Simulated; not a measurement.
# BHF$_{2}$: geometry relaxation

The run: geometry relaxation of BHF$_{2}$. Method and program: RKS PBE0-D4/def2-TZVP.

Figures and captions count atoms from 1; the log counts them from 0 in places.

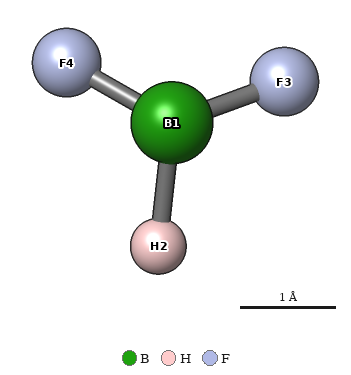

Figure 1. The input geometry (ball-and-stick view, seen on its broad side; atoms are numbered from 1 in the order of the input). Bond lengths as drawn: B–F 1.34 to 1.35 Å and B–H 1.34 Å.

## Summary

| quantity | value |
| --- | --- |
| outcome | converged |
| total energy | −6125.8676 eV |
| mean-field energy | −6125.8438 eV |
| dispersion energy | −0.0238 eV |
| SCF solution under orbital rotations | stable |
| largest force (length of the vector) at the end | under 0.001 eV/Å |
| dipole moment | 0.89 D |
| hardware | 4 threads of Intel Xeon @ 2.90GHz, 54 GiB of memory available, shared host |
| wall time | 4.5 s (CPU time 14 s) |
| peak memory | 0.47 GiB |

## Input file
```yaml
crystal:
  periodic: [false, false, false]
  atoms:
    - {symbol: B, position_ang: [0.913900, 0.519429, 0.279484]}
    - {symbol: H, position_ang: [-0.253687, 1.167011, 0.143265]}
    - {symbol: F, position_ang: [1.719086, 0.851737, -0.757046]}
    - {symbol: F, position_ang: [1.372685, 0.776078, 1.516942]}
basis:
  gaussian: {orbitals: def2-TZVP}
hamiltonian: {xc: pbe0, dispersion: d4}
relax: {f_tol: 0.005, max_steps: 200}
```

Launch command:
```bash
dft run in.yaml --threads 4 --pin off --events-out ev --progress --plain --max-ram 9574MiB
```

## Log
```
Functional definition: PBE0
  name "PBE0"
  cite "Adamo & Barone, J. Chem. Phys. 110, 6158 (1999) doi:10.1063/1.478522"
  cite "Perdew, Burke & Ernzerhof, Phys. Rev. Lett. 77, 3865 (1996) doi:10.1103/PhysRevLett.77.3865"
  parent pbe
  parameter a = 0.25
  parameter kappa = 0.804
  parameter beta = 0.06672455060314922
  exchange = (1 - a)*pbe_x(kappa = kappa, mu = beta*pi^2/3) + a*exact_x
  correlation = pbe_c(beta = beta)
525 factors; their error is unknown
mean field evaluation 1: about -6122.5232 eV, gradient 3.8e1 eV
mean field evaluation 2: about -6119.9523 eV, gradient 5.8e1 eV
mean field evaluation 4: about -6124.4954 eV, gradient 5.3e-1 eV
mean field evaluation 8: about -6124.5164 eV, gradient 1.9e-1 eV
mean field -6124.51649879 eV, -225.0718299842 hartree, gradient 3.0e-5 eV, S^2 0.000000; 0 other end points of the search recorded, 0 dependent functions left out
the calculation of the forces begins
reference -6124.51652283 eV, -225.0718308677 hartree; 12, 12 occupied and 87, 87 virtual orbitals, 525 factors
relax step   1: F+E_penalty+E_count = -6124.54167989 eV  Δ(F+E_penalty+E_count) = +0.000e0 eV  max|allowed force component| = 6.166e0 eV/Å  Δτ_max = 0.0000 Å  (23 SCF iters, accepted)
these checks for a lower state are left out or cut short: starts, cluster_reference, orbital_swaps, neighbouring_geometries, increment
525 factors; their error is unknown
mean field evaluation 16: about -6124.7605 eV, gradient 1.6e1 eV
mean field -6125.55499275 eV, -225.1099939334 hartree, gradient 1.5e-5 eV, S^2 0.000000; 0 other end points of the search recorded, 0 dependent functions left out
the calculation of the forces begins
reference -6125.55501661 eV, -225.1099948101 hartree; 12, 12 occupied and 87, 87 virtual orbitals, 525 factors
relax step   2: F+E_penalty+E_count = -6125.57905905 eV  Δ(F+E_penalty+E_count) = -1.037e0 eV  max|allowed force component| = 2.439e0 eV/Å  Δτ_max = 0.1947 Å  (31 SCF iters, accepted)
these checks for a lower state are left out or cut short: starts, cluster_reference, orbital_swaps, neighbouring_geometries, increment
525 factors; their error is unknown
mean field -6125.80152948 eV, -225.1190539910 hartree, gradient 1.4e-5 eV, S^2 0.000000; 0 other end points of the search recorded, 0 dependent functions left out
the calculation of the forces begins
reference -6125.80155352 eV, -225.1190548745 hartree; 12, 12 occupied and 87, 87 virtual orbitals, 525 factors
relax step   3: F+E_penalty+E_count = -6125.82543089 eV  Δ(F+E_penalty+E_count) = -2.464e-1 eV  max|allowed force component| = 1.810e0 eV/Å  Δτ_max = 0.1264 Å  (33 SCF iters, accepted)
these checks for a lower state are left out or cut short: starts, cluster_reference, orbital_swaps, neighbouring_geometries, increment
525 factors; their error is unknown
mean field evaluation 32: about -6125.8046 eV, gradient 2.9e0 eV
mean field -6125.84166170 eV, -225.1205288228 hartree, gradient 1.2e-5 eV, S^2 0.000000; 0 other end points of the search recorded, 0 dependent functions left out
the calculation of the forces begins
reference -6125.84168557 eV, -225.1205297001 hartree; 12, 12 occupied and 87, 87 virtual orbitals, 525 factors
relax step   4: F+E_penalty+E_count = -6125.86552326 eV  Δ(F+E_penalty+E_count) = -4.009e-2 eV  max|allowed force component| = 3.712e-1 eV/Å  Δτ_max = 0.0186 Å  (26 SCF iters, accepted)
these checks for a lower state are left out or cut short: starts, cluster_reference, orbital_swaps, neighbouring_geometries, increment
525 factors; their error is unknown
mean field -6125.84350668 eV, -225.1205966246 hartree, gradient 1.2e-5 eV, S^2 0.000000; 0 other end points of the search recorded, 0 dependent functions left out
the calculation of the forces begins
reference -6125.84353050 eV, -225.1205975000 hartree; 12, 12 occupied and 87, 87 virtual orbitals, 525 factors
relax step   5: F+E_penalty+E_count = -6125.86733457 eV  Δ(F+E_penalty+E_count) = -1.811e-3 eV  max|allowed force component| = 9.960e-2 eV/Å  Δτ_max = 0.0045 Å  (27 SCF iters, accepted)
these checks for a lower state are left out or cut short: starts, cluster_reference, orbital_swaps, neighbouring_geometries, increment
525 factors; their error is unknown
mean field -6125.84374238 eV, -225.1206052865 hartree, gradient 1.1e-5 eV, S^2 0.000000; 0 other end points of the search recorded, 0 dependent functions left out
the calculation of the forces begins
reference -6125.84376618 eV, -225.1206061612 hartree; 12, 12 occupied and 87, 87 virtual orbitals, 525 factors
relax step   6: F+E_penalty+E_count = -6125.86755586 eV  Δ(F+E_penalty+E_count) = -2.213e-4 eV  max|allowed force component| = 1.817e-2 eV/Å  Δτ_max = 0.0030 Å  (27 SCF iters, accepted)
these checks for a lower state are left out or cut short: starts, cluster_reference, orbital_swaps, neighbouring_geometries, increment
525 factors; their error is unknown
mean field -6125.84377216 eV, -225.1206063807 hartree, gradient 1.7e-5 eV, S^2 0.000000; 0 other end points of the search recorded, 0 dependent functions left out
the calculation of the forces begins
reference -6125.84379596 eV, -225.1206072554 hartree; 12, 12 occupied and 87, 87 virtual orbitals, 525 factors
relax step   7: F+E_penalty+E_count = -6125.86758460 eV  Δ(F+E_penalty+E_count) = -2.875e-5 eV  max|allowed force component| = 8.837e-3 eV/Å  Δτ_max = 0.0008 Å  (20 SCF iters, accepted)
these checks for a lower state are left out or cut short: starts, cluster_reference, orbital_swaps, neighbouring_geometries, increment
525 factors; their error is unknown
mean field -6125.84377658 eV, -225.1206065433 hartree, gradient 4.5e-5 eV, S^2 0.000000; 0 other end points of the search recorded, 0 dependent functions left out
the calculation of the forces begins
reference -6125.84380038 eV, -225.1206074180 hartree; 12, 12 occupied and 87, 87 virtual orbitals, 525 factors
relax step   8: F+E_penalty+E_count = -6125.86758820 eV  Δ(F+E_penalty+E_count) = -3.601e-6 eV  max|allowed force component| = 3.992e-4 eV/Å  Δτ_max = 0.0004 Å  (18 SCF iters, accepted)
525 factors; their error is unknown
mean field evaluation 64: about -6125.8438 eV, gradient 4.5e-5 eV
```

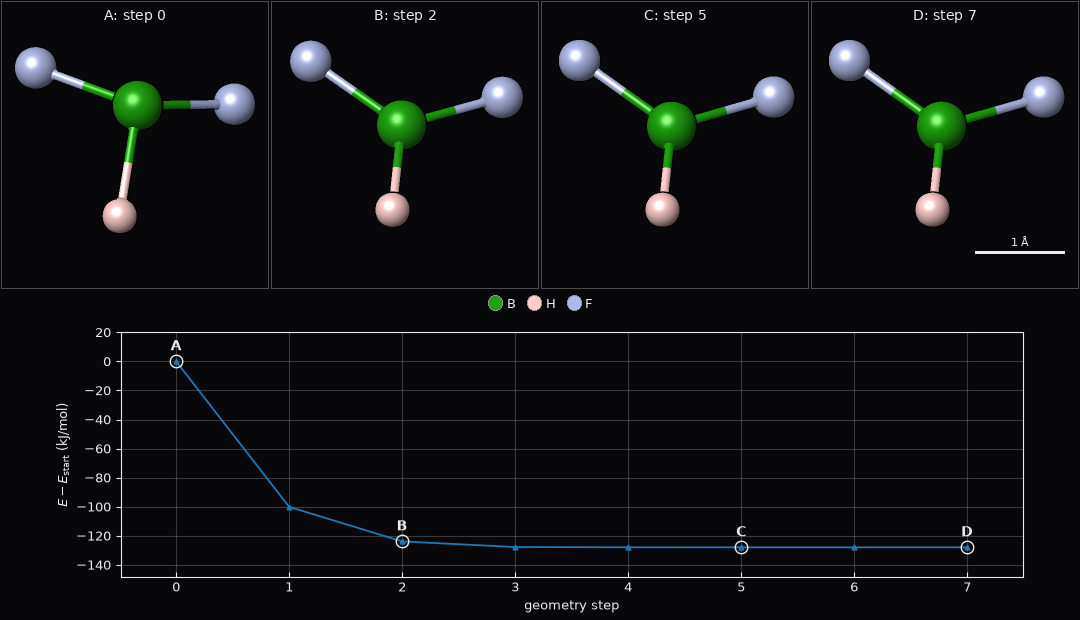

Figure 2. Frames of the relaxation (ball-and-stick view, seen at a tilt) above the curves, on which the letters mark them (the first geometry is step 0 here and step 1 in the log).

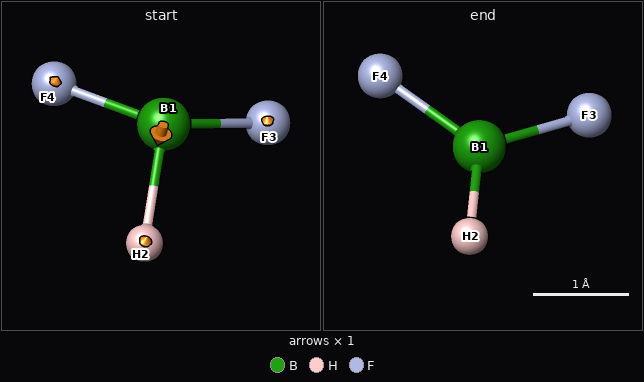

Figure 3. Before (left) and after (right) the relaxation, at one scale (ball-and-stick view, seen at a tilt). The orange arrows give the displacements, at true length. B1 moves most after the best rigid fit: 0.32 Å. Largest moves by element: B 0.32 Å, H 0.11 Å, F 0.11 Å. Among the contacts that change: B1–H2 1.342 → 1.191 Å, B1–F3 1.354 → 1.313 Å, B1–F4 1.344 → 1.313 Å. Among the angles that change: H2–B1–F4 107.3° → 121.0°, H2–B1–F3 108.7° → 121.0°. The energy falls by 127.9 kJ/mol in 7 geometry steps. The largest force component goes from 6.2 to 0.0004 eV/Å. (Atoms are counted from 1 in the order of the input.)

```
mean field -6125.84377658 eV, -225.1206065433 hartree, gradient 4.5e-5 eV, S^2 0.000000; 1 other end points of the search recorded, 0 dependent functions left out
the calculation of the forces begins
reference -6125.84380038 eV, -225.1206074180 hartree; 12, 12 occupied and 87, 87 virtual orbitals, 525 factors
Total energy: -6125.86761200 eV, -225.1214824789 hartree
Atom 0 at     0.899033     0.836024     0.290235 Å, force    -0.000056     0.000052    -0.000221 eV/Å
Atom 1 at    -0.260137     1.058021     0.128940 Å, force    -0.000045     0.000005    -0.000110 eV/Å
Atom 2 at     1.718809     0.748107    -0.731935 Å, force    -0.000063     0.000007    -0.000069 eV/Å
Atom 3 at     1.394279     0.672104     1.495404 Å, force     0.000164    -0.000063     0.000399 eV/Å
Dipole moment:    -0.180016     0.034473    -0.025046 e Å
```

## Trajectory as extended XYZ (Å, eV, eV/Å), 8 frames, from step=1 to step=8
```
4
Properties=species:S:1:pos:R:3:forces:R:3 step=1 energy=-6124.54168
B     0.9139    0.5194    0.2795   -0.8630   6.1657  -0.0979
H    -0.2537    1.1670    0.1433    1.0876  -2.5187  -0.0210
F     1.7191    0.8517   -0.7570   -0.3865  -1.8771   1.0789
F     1.3727    0.7761    1.5169    0.1619  -1.7699  -0.9599
4
Properties=species:S:1:pos:R:3:forces:R:3 step=2 energy=-6125.57906
B     0.8805    0.7113    0.2810    1.0287   2.4394   0.1745
H    -0.2928    1.1041    0.1323    0.9245  -1.0636   0.0377
F     1.7531    0.7876   -0.7558   -1.2645  -0.7340   1.3852
F     1.4112    0.7113    1.5252   -0.6887  -0.6419  -1.5974
4
Properties=species:S:1:pos:R:3:forces:R:3 step=3 energy=-6125.82543
B     0.9154    0.8321    0.2932   -1.8098   0.3689  -0.3179
H    -0.2586    1.0615    0.1290    0.2948  -0.0632   0.0449
F     1.7075    0.7479   -0.7173    0.9190  -0.1080  -1.0859
F     1.3877    0.6728    1.4777    0.5960  -0.1977   1.3589
4
Properties=species:S:1:pos:R:3:forces:R:3 step=4 energy=-6125.86552
B     0.9027    0.8354    0.2907   -0.3712   0.0716  -0.0794
H    -0.2683    1.0600    0.1284    0.2778  -0.0525   0.0335
F     1.7212    0.7473   -0.7297    0.0504  -0.0035  -0.0872
F     1.3964    0.6716    1.4932    0.0430  -0.0156   0.1332
4
Properties=species:S:1:pos:R:3:forces:R:3 step=5 energy=-6125.86733
B     0.8993    0.8360    0.2901   -0.0703   0.0134  -0.0074
H    -0.2640    1.0588    0.1287    0.0996  -0.0189   0.0113
F     1.7206    0.7477   -0.7306   -0.0136   0.0036  -0.0185
F     1.3961    0.6718    1.4945   -0.0157   0.0020   0.0146
4
Properties=species:S:1:pos:R:3:forces:R:3 step=6 energy=-6125.86756
B     0.8983    0.8362    0.2900    0.0182  -0.0052   0.0133
H    -0.2611    1.0581    0.1289    0.0073  -0.0009   0.0000
F     1.7195    0.7479   -0.7309   -0.0089   0.0030  -0.0162
F     1.3952    0.6720    1.4947   -0.0165   0.0032   0.0029
4
Properties=species:S:1:pos:R:3:forces:R:3 step=7 energy=-6125.86758
B     0.8989    0.8361    0.2902    0.0000  -0.0006   0.0027
H    -0.2604    1.0581    0.1289    0.0029  -0.0004   0.0000
F     1.7190    0.7480   -0.7316    0.0001   0.0007  -0.0088
F     1.3945    0.6721    1.4951   -0.0030   0.0003   0.0061
4
Properties=species:S:1:pos:R:3:forces:R:3 step=8 energy=-6125.86759
B     0.8990    0.8360    0.2902   -0.0001   0.0001  -0.0002
H    -0.2601    1.0580    0.1289    0.0000   0.0000  -0.0001
F     1.7188    0.7481   -0.7319   -0.0001   0.0000  -0.0001
F     1.3943    0.6721    1.4954    0.0002  -0.0001   0.0004
```

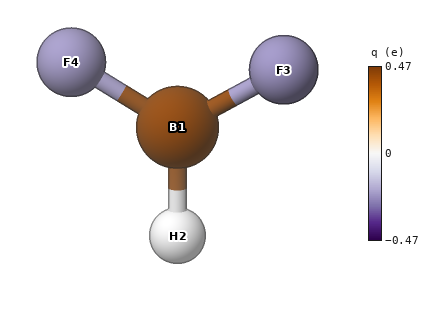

Figure 4. Mulliken charges, as the colour of each atom (ball-and-stick view, seen at a tilt; atoms are numbered from 1 in the order of the input; Mulliken charges depend strongly on the basis). By element: B +0.44, H 0.00 and F −0.22 e.
